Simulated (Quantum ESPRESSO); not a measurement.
# Counting the atoms in a cell of BeBr₂

BeBr₂ in the orthorhombic space group Ibam, with a = 5.578 Å, b = 10.431 Å and c = 5.511 Å. The picture shows the structure after relaxing cell and atoms with PBE with D3(BJ) dispersion in Quantum ESPRESSO.

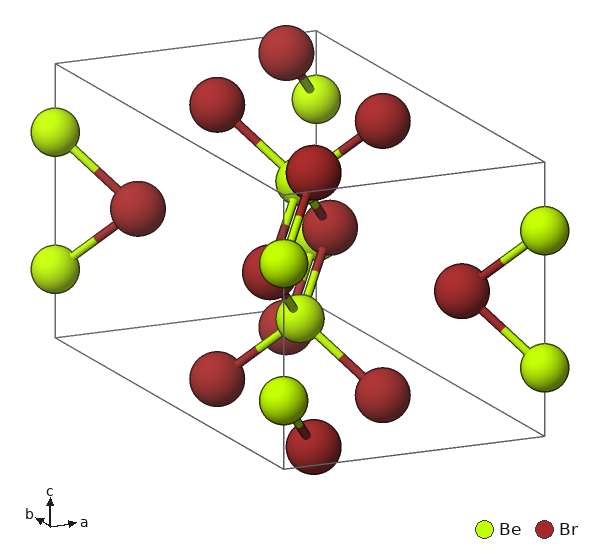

An atom on a face belongs half to this cell, one on an edge a quarter and one at a corner an eighth, since the neighbouring cells share it. That gives:

```
element       place  drawn  share of each  atoms
     Be  on an edge      8            1/4      2
     Be      inside      2              1      2
     Br   on a face      8            1/2      4
     Br      inside      4              1      4
```

So the cell holds 4 Be and 8 Br, which is four formula units of BeBr₂.

Its volume is 320.65 Å³ and the atoms in it weigh 675.28 u, so the density is 675.28 × 1.6605 / 320.65 = 3.50 g/cm³.

Cost of the run (Quantum ESPRESSO's pw.x, cell relaxation, PBE+D3(BJ), BeBr2, 6 atoms, k-mesh 4×4×4, cutoff 612.3 eV): 2.9 min of wall time on 4 MPI ranks of Arm Neoverse V2, shared host.

[This study's Quantum ESPRESSO runs used version 7.5.]
